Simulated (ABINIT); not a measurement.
# The band structure of CaF₂

Fluorite (CaF₂), cubic, space group Fm3̄m (No. 225), a = 5.462 Å. The plot shows bands computed with PBE in ABINIT (a plane-wave cutoff of 980 eV). Dots are the computed points. Zero is the top of the valence band.

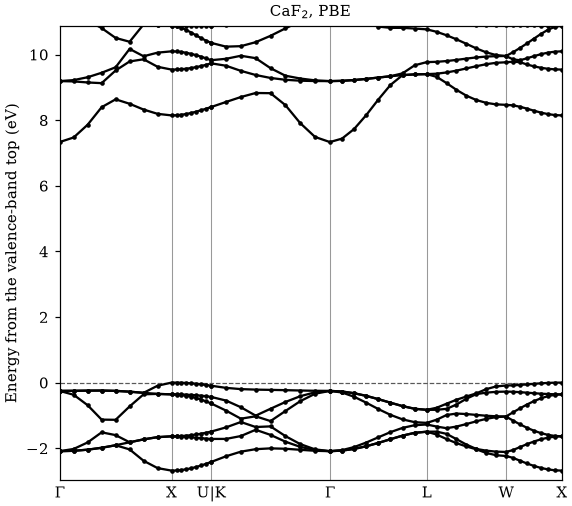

**Where on the path is the highest filled state?** At X.

**Where is the bottom of the conduction band?** At Γ.

**Is the gap on this path direct, and how large is it?** Indirect, 7.33 eV; the smallest vertical gap is 7.58 eV.

Gaps from PBE tend to fall short of measured ones, often by a third or more.

Wall times in the study that this comes from, which may hold more runs than are used here (ABINIT, PBE, CaF2, 3 atoms, cutoff 36 Ha), all on 8 MPI ranks of AMD EPYC 9R45 (Zen 5), shared host:

| run | k-mesh | wall time |
| --- | --- | --- |
| SCF | 6×6×6 | 3.8 s |
| bands | – | 5.1 s |

Each time is that of one step. Some steps read the files of earlier runs, which need not all be listed here.
